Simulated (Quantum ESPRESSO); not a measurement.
**RbCl (Fm-3m): potentials for phonons**

Wanted: the same phonon run on RbCl (Fm-3m) at several levels.

Program: Quantum ESPRESSO 7.5. Level of theory: DFT LDA, scalar-relativistic, plane waves, PseudoDojo norm-conserving pseudopotentials. Results are calculated unless marked as measured.

The database entry behind the starting cell differs from later determinations by our own check (about 0.5 % short), so it need not match the best structure at ambient conditions.

## Step 1: Set-up

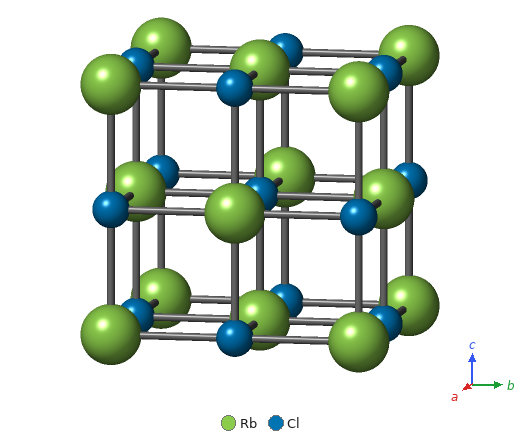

The starting structure, seen slightly off an axis (rubidium green, chlorine blue). This picture shows the conventional cell, with its axes. Some periodic images of atoms are drawn too.

## Step 2: A first look

Before anything dear is run, a loose run with smearing shows whether this is a metal and how far the cell is from rest.

The input, probe.in:

```
&control
   calculation = 'scf'
   prefix = 'x'
   outdir = './tmp'
   pseudo_dir = './pseudo'
   tprnfor = .true.
   tstress = .true.
   verbosity = 'high'
/
&system
   ibrav = 0
   nat = 2
   ntyp = 2
   ecutwfc = 56.0
   occupations = 'smearing'
   smearing = 'gaussian'
   degauss = 0.01
/
&electrons
   conv_thr = 1.0d-07
   mixing_beta = 0.7
   electron_maxstep = 100
/
ATOMIC_SPECIES
 Rb     85.4678  Rb.upf
 Cl     35.4500  Cl.upf
CELL_PARAMETERS angstrom
     0.000000000    3.274000000    3.274000000
     3.274000000    0.000000000    3.274000000
     3.274000000    3.274000000    0.000000000
ATOMIC_POSITIONS crystal
 Rb     0.000000000   0.000000000   0.000000000
 Cl     0.500000000   0.500000000   0.500000000
K_POINTS automatic
 6 6 6 0 0 0
```

Started as:

```bash
> OMP_NUM_THREADS=1 mpirun -n 4 pw.x -nk 4 -in probe.in > probe.out
```

The log of the run:

```text
[banners, grids, parts of the stress and lines that vanish by symmetry left out]
Program PWSCF v.7.5
     Message from routine setup:
     using ibrav=0 with symmetry is DISCOURAGED, use correct ibrav instead
[...]
kinetic-energy cutoff     =      56.0000  Ry
     charge density cutoff     =     224.0000  Ry
     scf convergence threshold =      1.0E-07
[...]
Exchange-correlation= SLA  PW   NOGX NOGC
                           (   1   4   0   0   0   0   0)
[...]
48 Sym. Ops., with inversion, found
[...]
(     0          1          0      )
                  (     0          0          1      )
[...]
( -0.0000000  1.0000000  0.0000000 )
                  ( -0.0000000  0.0000000  1.0000000 )
[...]
(     1          0         -1      )
                  (     0          0         -1      )
[...]
(  0.0000000 -1.0000000 -0.0000000 )
[...]
(    -1          1          0      )
                  (     0          1         -1      )
[...]
( -1.0000000  0.0000000 -0.0000000 )
                  ( -0.0000000  1.0000000 -0.0000000 )
[...]
number of k points=    16  Gaussian smearing, width (Ry)=  0.0100
[...]
End of self-consistent calculation
[...]
the Fermi energy is     3.2660 ev
!    total energy              =     -87.30338557 Ry
[...]
convergence has been achieved in   6 iterations
[...]
atom    1 type  1   force =     0.00000000    0.00000000   -0.00000000
     atom    2 type  2   force =    -0.00000000    0.00000000    0.00000000
[...]
Total force =     0.000000     Total SCF correction =     0.000000
[...]
total   stress  (Ry/bohr**3)                   (kbar)     P=      -14.28
[...]
XML data file, charge density, pseudopotentials, collected wavefunctions

   JOB DONE.
```

It took 3.8 s on 4 MPI ranks of Arm Neoverse V1, shared host.

Read from the output:

- volume per atom: 35.09 Å³
- pressure: -1.428 GPa
- gap on the k-mesh: 4.595 eV

A gap of 4.6 eV opens on this mesh, so the crystal is taken as an insulator; the start stands at -1.4 GPa.

## Step 3: Relaxing the cell and atoms

The relaxation runs at a cutoff a fifth above that of the response, since stress converges more slowly with the basis than frequencies do. Forces and stress are brought to rest with tight thresholds.

The input, relax.in:

```
&control
   calculation = 'vc-relax'
   prefix = 'x'
   outdir = './tmp'
   pseudo_dir = './pseudo'
   tprnfor = .true.
   tstress = .true.
   forc_conv_thr = 2.0d-05
   etot_conv_thr = 1.0d-07
   nstep = 40
/
&system
   ibrav = 0
   nat = 2
   ntyp = 2
   ecutwfc = 67
   occupations = 'fixed'
   nbnd = 10
/
&electrons
   conv_thr = 1.0d-11
   mixing_beta = 0.7
   electron_maxstep = 100
/
&ions
/
&cell
   press_conv_thr = 0.2
/
ATOMIC_SPECIES
 Rb     85.4678  Rb.upf
 Cl     35.4500  Cl.upf
CELL_PARAMETERS angstrom
     0.000000000    3.274000000    3.274000000
     3.274000000    0.000000000    3.274000000
     3.274000000    3.274000000    0.000000000
ATOMIC_POSITIONS crystal
 Rb     0.000000000   0.000000000   0.000000000
 Cl     0.500000000   0.500000000   0.500000000
K_POINTS automatic
 6 6 6 0 0 0
```

Started as:

```bash
> OMP_NUM_THREADS=1 mpirun -n 4 pw.x -nk 4 -in relax.in > relax.out
```

The log of the run:

```text
[banners, grids, parts of the stress and lines that vanish by symmetry left out]
[banner, memory and clock lines left out]
Program PWSCF v.7.5

[...]
kinetic-energy cutoff     =      67.0000  Ry
     charge density cutoff     =     268.0000  Ry
     scf convergence threshold =      1.0E-11
[...]
energy convergence thresh.=      1.0E-07
     force convergence thresh. =      2.0E-05
     press convergence thresh. =      2.0E-01
     Exchange-correlation= SLA  PW   NOGX NOGC
                           (   1   4   0   0   0   0   0)
[...]
48 Sym. Ops., with inversion, found
[...]
number of k points=    16
[...]
c_bands:  1 eigenvalues not converged
[...]
End of self-consistent calculation
[...]
highest occupied, lowest unoccupied level (ev):     0.8756    5.4710
!    total energy              =     -87.30346185 Ry
[...]
convergence has been achieved in  10 iterations
[...]
atom    1 type  1   force =     0.00000000   -0.00000000    0.00000000
     atom    2 type  2   force =     0.00000000    0.00000000    0.00000000
     Total force =     0.000000     Total SCF correction =     0.000000
[...]
total   stress  (Ry/bohr**3)                   (kbar)     P=      -14.07
[...]
number of bfgs steps    =   0
[...]
CELL_PARAMETERS (angstrom)
[...]
ATOMIC_POSITIONS (crystal)
Rb              -0.0000000000        0.0000000000        0.0000000000
Cl               0.5000000000        0.5000000000        0.5000000000
[...]
New effective cutoffs (rho, wfc):  268.40   67.30
[...]
End of self-consistent calculation
[...]
highest occupied, lowest unoccupied level (ev):     0.9248    5.5422
!    total energy              =     -87.30377398 Ry
[...]
convergence has been achieved in   7 iterations
[...]
atom    1 type  1   force =     0.00000000    0.00000000   -0.00000000
     atom    2 type  2   force =     0.00000000    0.00000000    0.00000000
     Total force =     0.000000     Total SCF correction =     0.000000
[...]
total   stress  (Ry/bohr**3)                   (kbar)     P=      -13.03
[...]
number of bfgs steps    =   1
[...]
WARNING: bfgs curvature condition failed, Theta= 0.868
[...]
CELL_PARAMETERS (angstrom)
[...]
ATOMIC_POSITIONS (crystal)
Rb              -0.0000000000       -0.0000000000        0.0000000000
Cl               0.5000000000        0.5000000000        0.5000000000
[...]
New effective cutoffs (rho, wfc):  270.34   67.79
[...]
End of self-consistent calculation
[...]
highest occupied, lowest unoccupied level (ev):     0.9998    5.6506
!    total energy              =     -87.30419347 Ry
[...]
convergence has been achieved in   8 iterations
[...]
atom    1 type  1   force =    -0.00000000    0.00000000    0.00000000
     atom    2 type  2   force =    -0.00000000   -0.00000000    0.00000000
     Total force =     0.000000     Total SCF correction =     0.000000
[...]
total   stress  (Ry/bohr**3)                   (kbar)     P=      -11.38
[...]
number of bfgs steps    =   2
[...]
CELL_PARAMETERS (angstrom)
[...]
ATOMIC_POSITIONS (crystal)
[...]
New effective cutoffs (rho, wfc):  273.29   68.53
[...]
End of self-consistent calculation
[...]
atom    1 type  1   force =    -0.00000000    0.00000000   -0.00000000
     atom    2 type  2   force =     0.00000000   -0.00000000    0.00000000
     Total force =     0.000000     Total SCF correction =     0.000000
[...]
total   stress  (Ry/bohr**3)                   (kbar)     P=       -4.18
[...]
number of bfgs steps    =   4
[...]
CELL_PARAMETERS (angstrom)
[...]
ATOMIC_POSITIONS (crystal)
[...]
New effective cutoffs (rho, wfc):  281.95   70.70
[...]
highest occupied, lowest unoccupied level (ev):     1.4608    6.3158
!    total energy              =     -87.30532718 Ry
[...]
convergence has been achieved in   8 iterations
[...]
atom    1 type  1   force =     0.00000000   -0.00000000    0.00000000
     atom    2 type  2   force =     0.00000000   -0.00000000    0.00000000
     Total force =     0.000000     Total SCF correction =     0.000000
[...]
total   stress  (Ry/bohr**3)                   (kbar)     P=        0.44
[...]
number of bfgs steps    =   5
[...]
CELL_PARAMETERS (angstrom)
[...]
ATOMIC_POSITIONS (crystal)
[...]
New effective cutoffs (rho, wfc):  281.56   70.60
[...]
highest occupied, lowest unoccupied level (ev):     1.4448    6.2928
!    total energy              =     -87.30532849 Ry
[...]
convergence has been achieved in   7 iterations
[...]
atom    1 type  1   force =     0.00000000   -0.00000000    0.00000000
     atom    2 type  2   force =     0.00000000   -0.00000000    0.00000000
     Total force =     0.000000     Total SCF correction =     0.000000
[...]
total   stress  (Ry/bohr**3)                   (kbar)     P=       -0.02
[...]
number of bfgs steps    =   6
[...]
CELL_PARAMETERS (angstrom)
[...]
ATOMIC_POSITIONS (crystal)
[...]
New effective cutoffs (rho, wfc):  281.57   70.60
[...]
End of self-consistent calculation
[...]
highest occupied, lowest unoccupied level (ev):     1.4455    6.2937
!    total energy              =     -87.30532849 Ry
[...]
convergence has been achieved in   4 iterations
[...]
atom    1 type  1   force =     0.00000000    0.00000000    0.00000000
     atom    2 type  2   force =     0.00000000    0.00000000    0.00000000
     Total force =     0.000000     Total SCF correction =     0.000000
[...]
total   stress  (Ry/bohr**3)                   (kbar)     P=        0.00
[...]
bfgs converged in   8 scf cycles and   7 bfgs steps
[...]
End of BFGS Geometry Optimization
     Final enthalpy           =     -87.3053284908 Ry
     File ./tmp/x.bfgs deleted, as requested
[...]
CELL_PARAMETERS (angstrom)
[...]
ATOMIC_POSITIONS (crystal)
Rb               0.0000000000       -0.0000000000        0.0000000000
Cl               0.5000000000        0.5000000000        0.5000000000
[...]
Final scf calculation at the relaxed structure.
[...]
kinetic-energy cutoff     =      67.0000  Ry
     charge density cutoff     =     268.0000  Ry
     scf convergence threshold =      1.0E-13
[...]
press convergence thresh. =      2.0E-01
     Exchange-correlation= SLA  PW   NOGX NOGC
                           (   1   4   0   0   0   0   0)
[...]
48 Sym. Ops., with inversion, found
[...]
number of k points=    16
[...]
c_bands:  1 eigenvalues not converged
     c_bands:  1 eigenvalues not converged
[...]
End of self-consistent calculation
[...]
highest occupied, lowest unoccupied level (ev):     1.4455    6.2937
!    total energy              =     -87.30532672 Ry
[...]
convergence has been achieved in  11 iterations
[...]
atom    1 type  1   force =     0.00000000    0.00000000    0.00000000
     atom    2 type  2   force =     0.00000000   -0.00000000   -0.00000000
     Total force =     0.000000     Total SCF correction =     0.000000
[...]
total   stress  (Ry/bohr**3)                   (kbar)     P=        0.00
[...]
XML data file, charge density, pseudopotentials, collected wavefunctions
```

Elapsed: 28 s, on 4 MPI ranks; 1.9 min of CPU time.

Step by step:

| step | energy less that of the first step (eV) | largest force (eV/Å) | pressure (GPa) | volume (Å³) |
| --- | --- | --- | --- | --- |
| 1 | 0.0000 | 0.0000 | -1.41 | 70.19 |
| 2 | -0.0042 | 0.0000 | -1.30 | 69.69 |
| 3 | -0.0100 | 0.0000 | -1.14 | 68.94 |
| 4 | -0.0169 | 0.0000 | -0.87 | 67.82 |
| 5 | -0.0236 | 0.0000 | -0.42 | 66.18 |
| 6 | -0.0254 | 0.0000 | 0.04 | 64.72 |
| 7 | -0.0254 | 0.0000 | 0.00 | 64.86 |
| 8 | -0.0254 | 0.0000 | 0.00 | 64.85 |
| 9 | -0.0254 | 0.0000 | 0.00 | 64.85 |

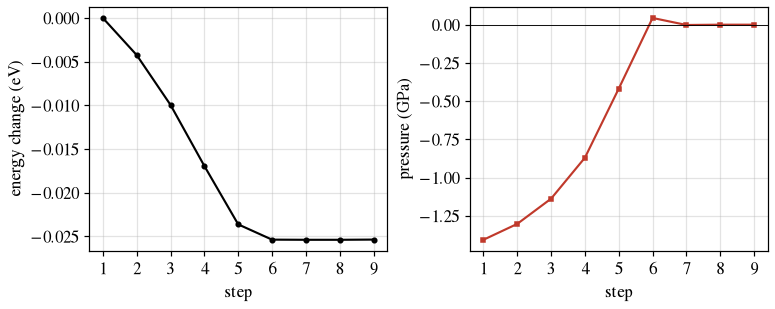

Energy and pressure along the relaxation.

| conventional cell, symmetrised | before | after | change |
| --- | --- | --- | --- |
| a (Å) | 6.548 | 6.378 | -2.6 % |
| b (Å) | 6.548 | 6.378 | -2.6 % |
| c (Å) | 6.548 | 6.378 | -2.6 % |
| volume (Å³/atom) | 35.09 | 32.43 | -7.6 % |

Final coordinates:

```
Rb Cl
1.0
     0.00000    3.18885    3.18885
     3.18885    0.00000    3.18885
     3.18885    3.18885    0.00000
Rb Cl
1 1
Direct
  0.00000 0.00000 0.00000
  0.50000 0.50000 0.50000
```

The last row of the table of steps is pw.x's closing run on a basis chosen anew for the final cell, so its energy can jump.

Numbers from this step:

```
volume per atom   : 32.43 Å³
pressure          : 0 GPa
gap on the k-mesh : 4.848 eV
```

The volume changes by -7.6 % from the cell with which this run began.

## Step 4: Ground state

The response is built on this ground state, so it is converged far tighter than an energy would need. With a gap, occupations are fixed, which also allows the response to an electric field.

The input, scf.in:

```
&control
   calculation = 'scf'
   prefix = 'x'
   outdir = './tmp'
   pseudo_dir = './pseudo'
   tprnfor = .true.
   tstress = .true.
/
&system
   ibrav = 0
   nat = 2
   ntyp = 2
   ecutwfc = 56.0
   occupations = 'fixed'
   nbnd = 10
/
&electrons
   conv_thr = 1.0d-12
   mixing_beta = 0.7
   electron_maxstep = 100
/
ATOMIC_SPECIES
 Rb     85.4678  Rb.upf
 Cl     35.4500  Cl.upf
CELL_PARAMETERS angstrom
     0.000000000    3.188852717    3.188852717
     3.188852717    0.000000000    3.188852717
     3.188852717    3.188852717    0.000000000
ATOMIC_POSITIONS crystal
 Rb     0.000000000   0.000000000   0.000000000
 Cl     0.500000000   0.500000000   0.500000000
K_POINTS automatic
 6 6 6 0 0 0
```

Started as:

```bash
> OMP_NUM_THREADS=1 mpirun -n 4 pw.x -nk 4 -in scf.in > scf.out
```

The log of the run:

```text
[banners, grids, parts of the stress and lines that vanish by symmetry left out]
[banner, memory and clock lines left out]
Program PWSCF v.7.5

[...]
kinetic-energy cutoff     =      56.0000  Ry
     charge density cutoff     =     224.0000  Ry
     scf convergence threshold =      1.0E-12
[...]
Exchange-correlation= SLA  PW   NOGX NOGC
                           (   1   4   0   0   0   0   0)
[...]
48 Sym. Ops., with inversion, found
[...]
number of k points=    16
[...]
End of self-consistent calculation
[...]
highest occupied, lowest unoccupied level (ev):     1.4456    6.2937
!    total energy              =     -87.30525024 Ry
[...]
convergence has been achieved in  10 iterations
[...]
atom    1 type  1   force =     0.00000000    0.00000000   -0.00000000
     atom    2 type  2   force =     0.00000000   -0.00000000   -0.00000000
     Total force =     0.000000     Total SCF correction =     0.000000
[...]
total   stress  (Ry/bohr**3)                   (kbar)     P=       -0.25
[...]
XML data file, charge density, pseudopotentials, collected wavefunctions
```

Elapsed: 4.4 s, on 4 MPI ranks; 17 s of CPU time.

This step gave:

| Property | Result |
| --- | --- |
| pressure | -0.02500 GPa |

The cell stands at -0.025 GPa, close enough for phonons.

[end of part 1 of 3]

[Host names and launcher messages were left out of these logs when they were recorded.]

[Logs are printed without paths, hosts, clocks, repeated set-up lines and the standing remarks that a program may print on its own settings, such as how far it seeks lower states.]

[Hosts, paths, dates, database ids (printed as entryN), source tags and the programs' standing remarks are cut or masked in the printed files.]
